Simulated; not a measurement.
C7O: single-point calculation

System: C7O (slab, 8 atoms in the cell).
Method: DFT, PBE, dispersion d3bj, plane waves, PAW, no spin polarisation.

The structure derives from an entry of the Crystallography Open Database.

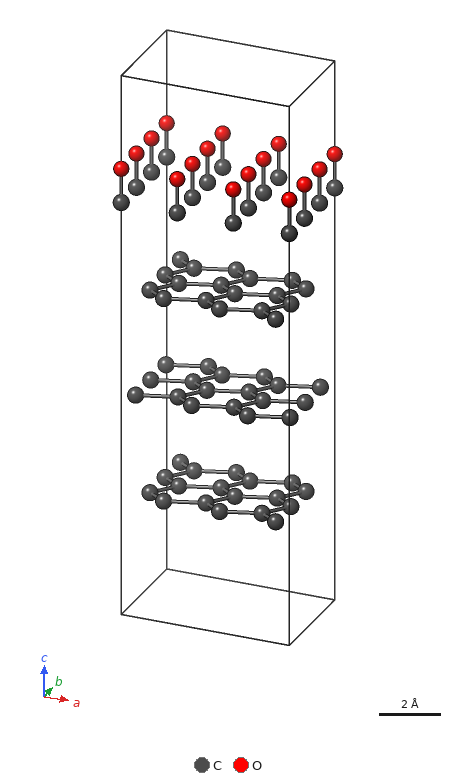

The structure (ball-and-stick view of the 3 × 3 repeat of the cell, with the vacuum cut short, seen slightly off an axis). Near neighbours in the crystal (not all of them lie inside the picture): C has 3 C at 1.42 Å; C has 1 O at 1.13 Å; O has 1 C at 1.13 Å.

### Input
```yaml
crystal:
  lattice:
    - [2.4656258796, 0.0, 0.0]
    - [-1.2328129398, 2.1341717713, 0.0]
    - [0.0, 0.0, 26.9342703304]
  atoms:
    - { symbol: C, position: [0.6666996623, 0.3333993247, 0.3155830804] }
    - { symbol: C, position: [0.3333003376, 0.6666006753, 0.3155830804] }
    - { symbol: C, position: [0.1667165298, 0.3334330597, 0.4414481157] }
    - { symbol: C, position: [0.8332834702, 0.6665669403, 0.4414481157] }
    - { symbol: C, position: [0.6667188051, 0.3334376103, 0.5683497304] }
    - { symbol: C, position: [0.3332811949, 0.6665623897, 0.5683497304] }
    - { symbol: C, position: [1.0, 1.0, 0.685976668] }
    - { symbol: O, position: [1.0, 1.0, 0.7280856849] }
basis:
  ecutwfc: 420
kpoints:
  mp_grid: { grid: [12, 12, 1] }
hamiltonian:
  xc: pbe
  dispersion: d3bj
scf:
  occupations: { method: gaussian, width: 0.05 }
  mixing: { algorithm: broyden, beta: 0.9 }
output:
  forces: true
  eigenvalues: true
efield:
  axis: 3
  dipole_correction: true
  ramp_width: 0.04
```

Launch command:
```bash
dft run input.yaml --threads 1 --pin off --max-ram 2560MiB --backend cpu --events-out ev --progress --plain --runs-dir out
```

### Log
```
Engine: dft, x86_64-unknown-linux-gnu
Pseudopotentials: kind: paw
Pseudopotential: C, paw, valence charge 4, recommended cutoff 420 eV (normal), C.paw
Pseudopotential: O, paw, valence charge 6, recommended cutoff 420 eV (normal), O.paw
Functional definition: PBE
  parameter kappa = 0.804
  parameter beta = 0.06672455060314922
  exchange = pbe_x(kappa = kappa, mu = beta*pi^2/3)
  correlation = pbe_c(beta = beta)
Crystal: 8 atoms, lattice volume = 141.730 Å³
Basis set: ecut = 420 eV, 2689 PW (Γ), exchange–correlation on 36×36×384 points (8 copies of the dense FFT grid, shifted against one another)
Bands: 25, of which v1, the nominal top of the filled ones, is band 17 counted from 1 (16 counted from 0)
Symmetry: 4 space group operations
Space group: Cmm2 (ITA 35), of the structure as read, at distance tolerance 5.2e-5 Å
k-points: 43 of 144
Non-local potential: C, projectors of the file, l = 0: 2, l = 1: 2, l = 2: 1
Non-local potential: O, projectors of the file, l = 0: 2, l = 1: 2, l = 2: 1
PAW form: soft (Blöchl's): semilocal exchange-correlation on the pseudo side does not see the compensation charge
PAW one-centre angular grid: C, 110 points (default); XC on 64 Gauss nodes
PAW one-centre angular grid: O, 110 points (default); XC on 64 Gauss nodes
Initial density: superposition of atomic densities (neutral atoms: chi_scale 0, normalization atom), corrected by the library's trained network
Initial wavefunctions: pseudopotential atomic-orbital guess
Functional: x = pbe(κ = 0.804, μ = 0.2195149727645171), c = pbe(β = 0.06672455060314922)
SCF iter   1: F=—  HF=-2322.063319 eV  |F-HF|=—  |Δ(HF+E_count)|=         —  Δρ=4.26e-3  dr2=2.84e-1  ethr=1.77e-3  p=-0.150 e·Å  D=-1.92e-1 V/Å  ΔV_dip=5.17 eV  dr2_dipole=1.72e-1  V_vac-E_F(+/−)=9.42/4.24 eV  ⟨swp⟩=9.8  Hψ=6702  notcnv=0  defer=4
efield: sawtooth ramp at fractional position 0.0018 (placed from the atoms, in the widest stretch of the axis that holds none; the zero of the levels goes with the place), width 0.0400; the density the first Hamiltonian is built on has a dipole p = -0.150 e·Å; the dipole correction subtracts the counter field D = -1.92e-1 V/Å, which shifts the + side's vacuum level by +5.17 eV against the − side's; the planar-averaged density in the ramp window peaks in size at 4.4e-5 e/Å³
preconditioner: auto → LDOS  [insulator: Δε(μ)=0.160 eV  Ē_g=14.860 eV  σ=0.050 eV  W_gap=0.98  n_scr=18 (ndim 8)  ℏωp=18.2 eV  f_vac=0.473  D(μ)=0.05/eV (n_scr^D=2)  ε∞_Penn≈2.5  β=0.9 kept]
SCF iter   2: F=—  HF=-2322.017269 eV  |F-HF|=—  |Δ(HF+E_count)|=   4.61e-2  Δρ=8.05e-3  dr2=3.03e-1  ethr=8.35e-4  p=-0.059 e·Å  D=-7.56e-2 V/Å  ΔV_dip=2.04 eV  dr2_dipole=3.01e-2  V_vac-E_F(+/−)=5.90/3.87 eV  ⟨swp⟩=2.7  Hψ=2167  notcnv=0  defer=109  κ⁻¹=1.0e0(r=1)
SCF iter   3: F=—  HF=-2322.093307 eV  |F-HF|=—  |Δ(HF+E_count)|=   7.60e-2  Δρ=1.83e-2  dr2=9.41e-1  ethr=8.35e-4  p=-0.052 e·Å  D=-6.60e-2 V/Å  ΔV_dip=1.78 eV  dr2_dipole=2.94e-3  V_vac-E_F(+/−)=6.36/4.58 eV  ⟨swp⟩=3.2  Hψ=2521  notcnv=0  defer=105  κ⁻¹=1.2e-1(r=2)
SCF iter   4: F=—  HF=-2321.997423 eV  |F-HF|=—  |Δ(HF+E_count)|=   9.59e-2  Δρ=2.86e-3  dr2=1.79e-1  ethr=8.35e-4  p=-0.005 e·Å  D=-6.87e-3 V/Å  ΔV_dip=0.19 eV  dr2_dipole=1.14e-1  V_vac-E_F(+/−)=5.55/5.37 eV  ⟨swp⟩=2.9  Hψ=2399  notcnv=0  defer=108  κ⁻¹=5.5e-2(r=3)
SCF iter   5: F=—  HF=-2321.965557 eV  |F-HF|=—  |Δ(HF+E_count)|=   3.19e-2  Δρ=1.37e-3  dr2=8.16e-2  ethr=5.26e-4  p=-0.056 e·Å  D=-7.20e-2 V/Å  ΔV_dip=1.94 eV  dr2_dipole=5.47e-2  V_vac-E_F(+/−)=5.88/3.94 eV  ⟨swp⟩=2.7  Hψ=1700  notcnv=0  defer=102  κ⁻¹=1.6e-3(r=4)
SCF iter   6: F=—  HF=-2321.963071 eV  |F-HF|=—  |Δ(HF+E_count)|=   2.49e-3  Δρ=9.74e-4  dr2=2.55e-2  ethr=2.40e-4  p=-0.035 e·Å  D=-4.52e-2 V/Å  ΔV_dip=1.22 eV  dr2_dipole=1.78e-2  V_vac-E_F(+/−)=5.63/4.42 eV  ⟨swp⟩=2.1  Hψ=1447  notcnv=0  defer=119  κ⁻¹=8.6e-4(r=5)
SCF iter   7: F=—  HF=-2321.960241 eV  |F-HF|=—  |Δ(HF+E_count)|=   2.83e-3  Δρ=3.49e-4  dr2=4.69e-3  ethr=7.51e-5  p=-0.041 e·Å  D=-5.27e-2 V/Å  ΔV_dip=1.42 eV  dr2_dipole=3.29e-3  V_vac-E_F(+/−)=5.78/4.36 eV  ⟨swp⟩=1.4  Hψ=1111  notcnv=0  defer=119  κ⁻¹=2.9e-5(r=6)
SCF iter   8: F=—  HF=-2321.960023 eV  |F-HF|=—  |Δ(HF+E_count)|=   2.18e-4  Δρ=9.60e-5  dr2=3.00e-4  ethr=1.38e-5  p=-0.045 e·Å  D=-5.80e-2 V/Å  ΔV_dip=1.56 eV  dr2_dipole=1.92e-4  V_vac-E_F(+/−)=5.81/4.25 eV  ⟨swp⟩=1.3  Hψ=1154  notcnv=0  defer=120  κ⁻¹=6.5e-6(r=7)
SCF iter   9: F=—  HF=-2321.959983 eV  |F-HF|=—  |Δ(HF+E_count)|=   3.94e-5  Δρ=8.48e-5  dr2=1.01e-4  ethr=8.83e-7  p=-0.044 e·Å  D=-5.62e-2 V/Å  ΔV_dip=1.51 eV  dr2_dipole=2.66e-6  V_vac-E_F(+/−)=5.81/4.29 eV  ⟨swp⟩=1.8  Hψ=1326  notcnv=0  defer=120  κ⁻¹=6.3e-6(r=8)
SCF iter  10: F=—  HF=-2321.959974 eV  |F-HF|=—  |Δ(HF+E_count)|=   9.09e-6  Δρ=4.71e-5  dr2=4.52e-5  ethr=2.97e-7  p=-0.044 e·Å  D=-5.64e-2 V/Å  ΔV_dip=1.52 eV  dr2_dipole=1.37e-5  V_vac-E_F(+/−)=5.81/4.29 eV  ⟨swp⟩=1.5  Hψ=1005  notcnv=0  defer=120  κ⁻¹=3.7e-7(r=8)
SCF iter  11: F=—  HF=-2321.959971 eV  |F-HF|=—  |Δ(HF+E_count)|=   3.39e-6  Δρ=2.22e-5  dr2=1.78e-5  ethr=1.33e-7  p=-0.044 e·Å  D=-5.62e-2 V/Å  ΔV_dip=1.51 eV  dr2_dipole=7.82e-6  V_vac-E_F(+/−)=5.81/4.30 eV  ⟨swp⟩=1.3  Hψ=1018  notcnv=0  defer=119  κ⁻¹=4.9e-7(r=8)
SCF iter  12: F=—  HF=-2321.959969 eV  |F-HF|=—  |Δ(HF+E_count)|=   1.81e-6  Δρ=1.12e-5  dr2=5.26e-6  ethr=5.25e-8  p=-0.044 e·Å  D=-5.60e-2 V/Å  ΔV_dip=1.51 eV  dr2_dipole=2.90e-6  V_vac-E_F(+/−)=5.81/4.30 eV  ⟨swp⟩=1.4  Hψ=983  notcnv=0  defer=119  κ⁻¹=2.7e-8(r=8)
SCF iter  13: F=—  HF=-2321.959968 eV  |F-HF|=—  |Δ(HF+E_count)|=   6.37e-7  Δρ=2.90e-6  dr2=3.24e-7  ethr=1.55e-8  p=-0.044 e·Å  D=-5.59e-2 V/Å  ΔV_dip=1.51 eV  dr2_dipole=2.17e-7  V_vac-E_F(+/−)=5.81/4.30 eV  ⟨swp⟩=1.6  Hψ=1016  notcnv=0  defer=119  κ⁻¹=1.6e-8(r=8)
SCF iter  14: F=-2321.959968 eV  HF=-2321.959968 eV  |F-HF|=1.53e-7  |Δ(HF+E_count)|=   2.33e-8  Δρ=1.50e-6  dr2=9.65e-8  ethr=2.94e-10  p=-0.044 e·Å  D=-5.59e-2 V/Å  ΔV_dip=1.50 eV  dr2_dipole=5.79e-8  V_vac-E_F(+/−)=5.81/4.30 eV  ⟨swp⟩=14.0  Hψ=5857  notcnv=0
SCF 1 converged in 14 iterations: F = -2321.959968 eV  dr2 = 9.65e-8
  greatest PAW one-centre occupation: 0.898 electrons in one spin orbital (limit 2), on the O atom at site 7 (counted from 0), in its partial waves of l = 0
```

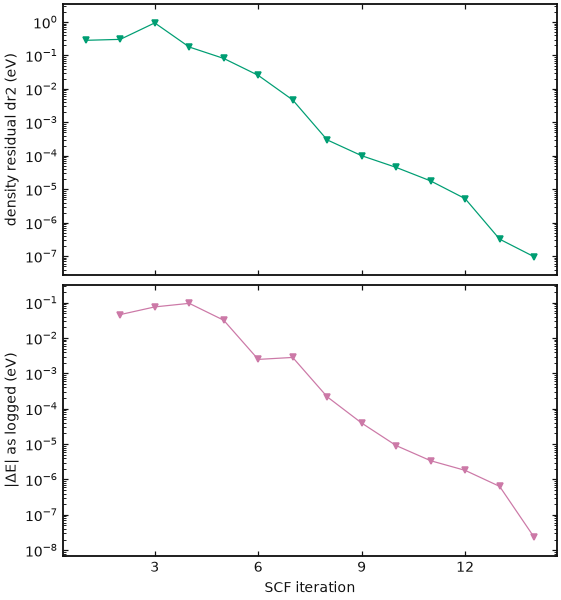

Convergence of the self-consistent field: density residual dr2 and size of the energy change against the SCF iteration. The residual comes down, with one marked jump up, by a factor of about 3, at step 3.

```
SCF converged after 14 iterations
Stability not checked: this state was not tested for a lower state beside it, because the mixer in use, unlike msr1, does not test its closes by its own steps (another_mixer; see scf.mixing.algorithm and scf.lower_state_search)
Free energy (F): -2321.959968 eV
Harris-Foulkes:  -2321.959968 eV  (|F-HF|=1.53e-7)
Internal energy: -2321.959379 eV  (E = F + TS)
E sigma→0 (E₀):  -2321.959674 eV
Entropy (-TS):   -0.000589 eV (-0.074 meV/atom)
Fermi energy:    0.765998 eV
Dipole field:    D = -0.056241 V/Å  (p = -0.044051 e·Å, saw-weighted, corrected)
Work function:   Φ+ = 5.8116 eV   Φ− = 4.2968 eV
Levels:          The Fermi level and band energies are counted from a zero that moves with the ramp; work functions are not
--- Per-component energies (eV) ---
  E_band       = -289.312412
  E_kinetic    = 805.311651
  E_local      = -21772.257261  (includes V_loc(G=0)·N_el)
  E_nonlocal   = 242.286380
  E_hartree    = 10512.437632
  E_xc         = -407.079227
  E_vxc        = -506.409229  (∫ρ·V_xc dr)
  E_paw        = -853.304452  (= ΣΔE_a)
  E_vpaw       = -83.087643  (= ΣTr[D̂ρ^β])
  E_aug_tail   = 0.002482  (compensation charges beyond the density's cutoff)
  E_efield     = 0.001239  (sawtooth field / dipole correction)
  E_vefield    = -0.038272  (∫n·V_field dr)
  E_ewald      = 9151.722888
  E_disp       = -1.080710  (pairwise vdW)
  E_smearing   = -0.000589  (= −TS)
  E_closure    = 0.000000  (closes the sum)
  Σ components = -2321.959968   (vs F -2321.959968, Δ=0.00e0)
--- Forces (eV/Å), atoms counted from 1 ---
  atom   1  C      0.00000000    -0.03099879     0.00027790
  atom   2  C      0.00000000     0.03099879     0.00027790
  atom   3  C      0.00000000     0.00412798     0.00068769
  atom   4  C      0.00000000    -0.00412798     0.00068769
  atom   5  C      0.00000000    -0.00392016     0.00061310
  atom   6  C      0.00000000     0.00392016     0.00061310
  atom   7  C      0.00000000     0.00000000    -0.00136318
  atom   8  O      0.00000000     0.00000000    -0.00176448
  max |Σ_I F_I| component: 2.97e-5 eV/Å
--- Band table (eV; the first three rows and the last of 43) ---
  k-point 0: bands = ["-24.3029", "-18.7697", "-18.6251", "-18.3974", "-9.7982", "-7.3562", "-6.7652", "-6.1788", "-5.4081", "-3.1148", "-3.1116", "-2.2425", "-2.2304", "-2.1674", "-2.1548", "-1.9459", "-1.9315", "4.3741", "5.6987", "6.2144", "6.3800", "7.5423", "7.8853", "7.8894", "7.9787"]
  k-point 1: bands = ["-24.2171", "-18.6049", "-18.4614", "-18.2337", "-9.6729", "-7.1589", "-6.5930", "-6.0332", "-5.3937", "-3.3024", "-3.1953", "-2.8827", "-2.8067", "-2.5827", "-2.5821", "-2.5067", "-2.2847", "4.5955", "5.9159", "6.4236", "6.5962", "7.3781", "7.7635", "7.7863", "8.2060"]
  k-point 2: bands = ["-23.9743", "-18.1122", "-17.9718", "-17.7444", "-9.3144", "-6.5886", "-6.2596", "-5.7444", "-5.1820", "-4.5245", "-4.4461", "-4.2208", "-3.5709", "-3.4099", "-3.3776", "-3.3016", "-3.0787", "5.2590", "6.1463", "6.5633", "7.0701", "7.2921", "7.4476", "8.3941", "8.8186"]
  k-point 42: bands = ["-22.8308", "-14.4699", "-14.3532", "-14.1268", "-9.7466", "-9.6492", "-9.4244", "-8.1687", "-8.0826", "-7.8553", "-7.8377", "-7.4868", "-5.6178", "-2.4205", "-2.2290", "-1.7078", "-1.2432", "2.3345", "3.3193", "3.7338", "4.0592", "4.3904", "10.1995", "10.9325", "11.7255"]
```

### Results in brief

```tsv
quantity	value
outcome	converged
electrons treated	34
free energy	−2321.9600 eV
Fermi energy	0.766 eV
gap on the k-point mesh	none (metallic)
largest force (length of the vector)	0.031 eV/Å
hardware	1 thread of Intel Xeon (Sapphire Rapids), 64 GiB of memory available, shared host
wall time	13 s
peak memory	0.45 GiB
```

### Remarks

Settings chosen away from the usual ones: scf.mixing.algorithm set to broyden; scf.mixing.beta set to 0.9.
